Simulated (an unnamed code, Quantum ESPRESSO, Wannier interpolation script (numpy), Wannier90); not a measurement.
# Fe in the unnamed code and in Quantum ESPRESSO with Wannier90, part 2 of 2

Aim: run one cell of Fe through two programs and see how far the Hall conductivities agree.

unnamed code, and Quantum ESPRESSO with Wannier90; PBE, plane waves, spinors with spin–orbit coupling; Wannier interpolation.

So far, Hall vector (S/cm): step 4 (Berry-phase sums) -489.

**8. Wannier90**

Level of this step: PBE plane-wave DFT on spinors with spin-orbit coupling, PseudoDojo norm-conserving fully relativistic potentials; Wannier functions (Wannier90).

The subspace is chosen for smoothness across the zone with the frozen states kept; with no localisation steps the functions are the projections of the trial orbitals on that subspace.

w.win

```
num_wann = 18
num_bands = 38
exclude_bands = 1-8
dis_win_max = 70.02
dis_froz_max = 21.34
dis_num_iter = 100
dis_conv_tol = 1e-7
dis_mix_ratio = 0.8
num_iter = 0
conv_tol = 1e-6
conv_window = 4
num_print_cycles = 50
guiding_centres = true
spinors = true
spn_formatted = true
write_u_matrices = true
begin projections
f=0.000000,0.000000,0.000000:s;p;d
end projections
begin unit_cell_cart
ang
 -1.42016333 1.42016333 1.42016333
 1.42016333 -1.42016333 1.42016333
 1.42016333 1.42016333 -1.42016333
end unit_cell_cart
begin atoms_frac
Fe 0.00000000 0.00000000 0.00000000
end atoms_frac
mp_grid = 7 7 7
begin kpoints
 0.0000000000 0.0000000000 0.0000000000
 0.0000000000 0.0000000000 0.1428571429
 0.0000000000 0.0000000000 0.2857142857
 ... (the rest of the uniform mesh)
end kpoints
```

Run with:

```sh
$ OMP_NUM_THREADS=1 mpirun -n 4 wannier90.x w > wannier90.out
```

Output:

```text
[excerpt: banners, tables of k-points and intermediate centres left out]
                                    SYSTEM
                                    ------
                              Lattice Vectors (Ang)
                    a_1    -1.420163   1.420163   1.420163
                    a_2     1.420163  -1.420163   1.420163
                    a_3     1.420163   1.420163  -1.420163
                   Unit Cell Volume:      11.45710  (Ang^3)
                        Reciprocal-Space Vectors (Ang^-1)
                    b_1     0.000000   2.212135   2.212135
[...]
 All done: wannier90 exiting
```

This step gave:

- gauge-invariant spread: 9.916 Å²
- diagonal spread: 9.80e-6 Å²
- off-diagonal spread: 8.185 Å²
- total spread: 18.10 Å²

Interpolated by postw90 (geninterp) along a path through the zone, the model misses the run's bands near the Fermi energy by 7.1 meV r.m.s. (55 meV at most).

**9. Berry-phase sums**

The same sums are made on Wannier90's model.

A script takes Wannier90's subspace and gauge as they are, with no iterations of its own, and reads the exact spin matrices. Pairs of states closer than 0.02 eV are damped in the spin and orbital sums (the key broadening serves the optics alone). Meshes are rounded to multiples of the Wannier mesh, and the results are averaged over the point group, which imposes its zeros and equalities. The key l_leaves_out drops the listed p shells from the orbital operator. Vectors are given as (σ_yz, σ_zx, σ_xy). The axis is that of the majority spin, which the programs print as a positive magnetization (up less down electrons); the magnetic moment of electrons points against their spin, so papers that count along it give the other sign.

berry.in

```
seed = w
model = wannier90
reduce_mesh = true
fermi_energy = 18.33790
temperature = 300
threads = 4
electrons = 8
moments = 1.294 1.294 1.294
meshes = 49 49 49  105 105 105  154 154 154
outer_window = 9.77 70.02
frozen_window = 9.77 21.34
l_leaves_out = 2  # p shells of the metals
broadening = 0.05
plane = -0.5 -0.5 -0.0  1 0 0  0 1 0
plane_points = 61
node_window = 0.2
node_mesh = 14
```

Run with:

```sh
$ python berry.py berry.in
```

Output:

```text
Wannier interpolation of Berry-phase quantities

 bands 38, functions 18, k-points 343 (7 7 7), neighbours 12
 states in the outer window: 30 to 37; frozen: 10 to 12
 subspace: Omega_I = 9.9161 A^2 [...]; least singular value of the projections 2.34e-01; [...]; share on the trial orbitals 0.9850
 total spread 18.1008 A^2
   n      centre (A)                     spread (A^2)
   1    0.0000    0.0000    0.0000     1.6127
   2    0.0000    0.0000    0.0000     1.6331
   3    0.0000    0.0000    0.0000     1.5672
   4    0.0000    0.0000    0.0000     1.5853
   5    0.0000    0.0000    0.0000     1.5672
   6    0.0000    0.0000    0.0000     1.5853
[...]
sums are averaged over 12 operations of the point group (6 with time reversal)
 Fermi level of the model for 8 electrons at 300 K: 18.3397 eV (+2 meV from the typed one)
 model ready after 21 s

 anomalous Hall conductivity at the Fermi level (S/cm)
   mesh            T = 0: yz          zx          xy    |  T: yz          zx          xy       seconds   points summed
   49   49   49       -508.8      -508.8      -508.8  |      -467.7      -467.7      -467.7      31.2    117649
  105  105  105       -492.3      -492.3      -492.3  |      -473.4      -473.4      -473.4      30.6    117992
  154  154  154       -513.7      -513.7      -513.7  |      -477.0      -477.0      -477.0      90.9    351232
 mesh 49 49 49: spin Hall z:xy x:yz y:zx     448.8     448.8     448.8; orbital    2081.4    2081.4    2081.4; Nernst  -0.010  -0.010  -0.010
 mesh 105 105 105: spin Hall z:xy x:yz y:zx     500.2     500.2     500.2; orbital    2072.6    2072.6    2072.6; Nernst   0.365   0.365   0.365
 mesh 154 154 154: spin Hall z:xy x:yz y:zx     463.1     463.1     463.1; orbital    2074.5    2074.5    2074.5; Nernst   0.374   0.374   0.374
 largest part removed by the averaging on the shifted mesh 49 49 49 (noise of model and mesh): ahc 43, shc 89, ohc 25

 at the Fermi level, T = 300 K: states below 8.000, density of states 0.996 /eV a cell
 anomalous Nernst conductivity yz zx xy (A/(m K)):     0.374     0.374     0.374
 plasma energies xx yy zz (eV):    6.443    6.443    6.443
 spin moment of the model (muB):    1.286    1.286    1.286
 orbital moment about the atoms (muB):   0.0319   0.0319   0.0319
 spin Hall conductivity ((hbar/e) S/cm); rows current, columns field
   x         0.0     -161.6      161.6
           163.2       14.5      463.1
          -163.2     -463.1      -14.5
   y       -14.5     -163.2     -463.1
           161.6        0.0     -161.6
           463.1      163.2       14.5
   z        14.5      463.1      163.2
          -463.1      -14.5     -163.2
          -161.6      161.6        0.0
 orbital (atom-centred) Hall conductivity ((hbar/e) S/cm); rows current, columns field
   x         0.0      -10.5       10.5
           -12.7        1.6     2074.5
            12.7    -2074.5       -1.6
   y        -1.6       12.7    -2074.5
            10.5        0.0      -10.5
          2074.5      -12.7        1.6
   z         1.6     2074.5      -12.7
         -2074.5       -1.6       12.7
           -10.5       10.5        0.0
[...]
curvature map on 61 x 61 points: largest |Omega| x y z (A^2)        8.9        8.9        8.9

 touching points of neighbouring bands within 0.2 eV: 4 found (5 s; the search isn't exhaustive)
    k (fractional)              lower band  E-EF (eV)  Chern number
  -0.4874  -0.4945  -0.4874        5       0.055 line or unresolved
   0.4874   0.4945   0.4874        5       0.055 line or unresolved
   0.4945   0.4874   0.4874        5       0.055 line or unresolved
   0.4874   0.4874   0.4945        5       0.055 line or unresolved

 done after 183 s
```

It took 3.1 min on 4 threads; peak memory 0.49 GiB.

The model follows the run's bands within 1.5 eV of the Fermi energy to 7.1 meV r.m.s. and 55 meV at worst, inside the 50 and 400 meV that were set as limits.

On the meshes from coarse to fine the Hall conductivity along the spin axis at 300 K reads -810, -820 and -826 S/cm. The last step changes it by under 1 %, so at the Fermi energy the sum has settled for this model.

**10. Side by side**

Potentials: norm-conserving in the unnamed code, norm-conserving in Quantum ESPRESSO (the same PseudoDojo files). Cutoffs 980 and 1047.6 eV, self-consistent meshes 10×10×10 and 10×10×10, smearing 0.05 and 0.05 eV.

| quantity | unnamed code | Quantum ESPRESSO |
| --- | --- | --- |
| Hall conductivity along the spin axis (S/cm) | -847 | -826 |
| miss along the path near the Fermi energy, r.m.s. (eV) | 0.006071 | 0.0071 |

The runs together, line yz. Anomalous Hall conductivity, yz against shift of the Fermi energy, zero at the neutral filling:

| shift of the Fermi energy (eV) | unnamed code (S/cm) | Quantum ESPRESSO (S/cm) |
| --- | --- | --- |
| -1.4 | 165 | 128 |
| -1.2 | -252 | -244 |
| -1.0 | -490 | -433 |
| -0.8 | 176 | 215 |
| -0.6 | 147 | 130 |
| -0.4 | -187 | -251 |
| -0.2 | -382 | -365 |
| 0.0 | -489 | -477 |
| 0.2 | -461 | -447 |
| 0.4 | -284 | -288 |
| 0.6 | -241 | -239 |
| 0.8 | -218 | -216 |
| 1.0 | -205 | -204 |
| 1.2 | -220 | -220 |
| 1.4 | -252 | -256 |

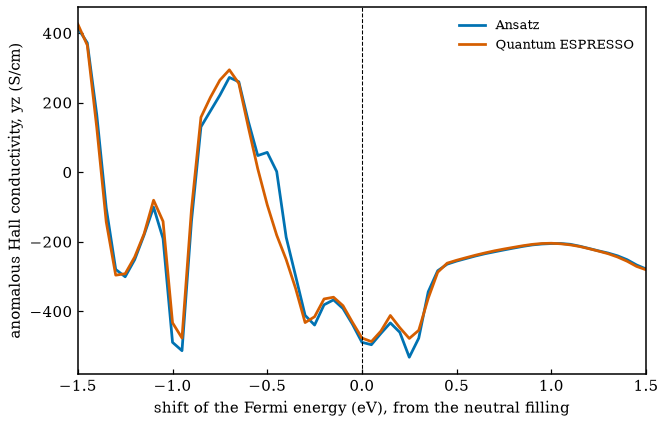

Anomalous Hall conductivity, yz against shift of the Fermi energy.

**11. A check by hand**

The volume an atom is 11.46 Å³, and its cube root, d = 2.25 Å, serves as a length scale. One conductance quantum over that length gives (e²/h)/d = 3.874×10⁻⁵ S / 2.25×10⁻⁸ cm = 1722 S/cm. The computed -826 S/cm is -0.48 of that. For a sample with a resistivity of 50 μΩ cm (σ = 2×10⁴ S/cm, a value assumed for the example) the Hall angle would be -826/20000 = -4.1 %.

**12. Outcome**

```yaml
hall_conductivity_along_the_spin_axis_dft: -847 S/cm
hall_conductivity_along_the_spin_axis_quantum_espresso: -826 S/cm
```

The Hall conductivities, -847 and -826, differ by 2.5 % of the larger. A shift of the Fermi energy by ±0.1 eV moves the largest component of the unnamed-code model between -496 and -392 S/cm. Leaving out the off-diagonal position elements (the tight-binding limit) moves the Hall vector by 0.54 %. Over the scan the two curves (yz) lie furthest apart at a shift of -0.45 eV (1.7 against -181), which is 34 % of the larger curve's peak. Both models are summed by one script on like meshes, so this tests the states and the Wannier functions, not the sum. The spin operators differ too: projected for the unnamed code, exact for Quantum ESPRESSO. postw90, at 0 K, on coarse meshes and at the typed Fermi energy, gives a Hall vector of (-409, -409, -409) S/cm on 35×35×35; sums at 0 K on such meshes scatter, so these are rough checks. The self-consistent runs give net moments of 2.17 and 2.17 μB a cell. No headline spin Hall value is taken, since the listed components don't have their spin along these moments. Only the intrinsic part is computed; wherever there are carriers, scattering adds side-jump and skew parts of either sign. The typed magnetic state was kept.

Computed beside measured (counted along the magnetisation):

| run | computed (S/cm) | measured | ratio |
| --- | --- | --- | --- |
| unnamed code | 847 | 1032 | 0.82 |
| Quantum ESPRESSO | 826 | 1032 | 0.80 |

**Verdict.** The last run gives 0.80 of the measured value, fair agreement. The cited paper computes 753 S/cm itself, close to the value here, so the miss is not peculiar to this run. The direction of the moments in the measurement isn't matched here. Measured values hold side-jump and skew-scattering parts, disorder and temperature, and differ between samples; the intrinsic part is sensitive to where the functional puts states near the Fermi energy.

[Logs and program files are shortened in this print: banners, set-up blocks, solver, clock and traceback lines can be left out without a mark of their own.]

[Logs are printed without paths, hosts, clocks, repeated set-up lines and the standing remarks that a program may print on its own settings, such as how far it seeks lower states.]

[Hosts, paths, dates, database ids (printed as entryN), source tags and the programs' standing remarks are cut or masked in the printed files.]

[Where a cell is said to come from a database of computed structures, the database is the Materials Project.]

[Lattice constants of own cells that a recipe calls measured were typed without a cited source.]

[This study's Quantum ESPRESSO runs used version 7.5.]
